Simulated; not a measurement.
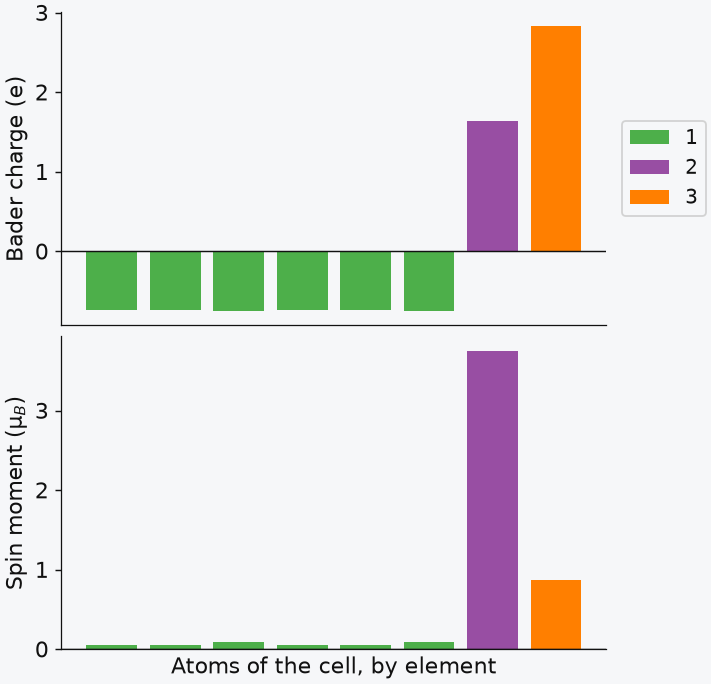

Bader charges of the atoms (positive: electrons lost), with their spin moments below.

System: NbFeF6, space group R-3, 8 atoms in the cell.

Level of theory: DFT with r2SCAN, PAW plane waves, Ueff = 1.94 eV on Fe d; Ueff = 2.64 eV on Nb d; intersite V = 1.04 eV between Fe d and F p, spin-polarised, 4×4×4 k mesh, 500 eV cutoff, Fermi-Dirac smearing of 0.1 eV.

Which number is which element?

1 is F; 2 is Fe; 3 is Nb. The Bader charges are Nb +2.83 e, Fe +1.64 e and F −0.75 e.

This magnetic state lies 5 meV an atom above the lowest one found.

The run behind this (8 atoms in its input) needed 1.8 min of wall time on one thread (processor not recorded). The program was a development build.
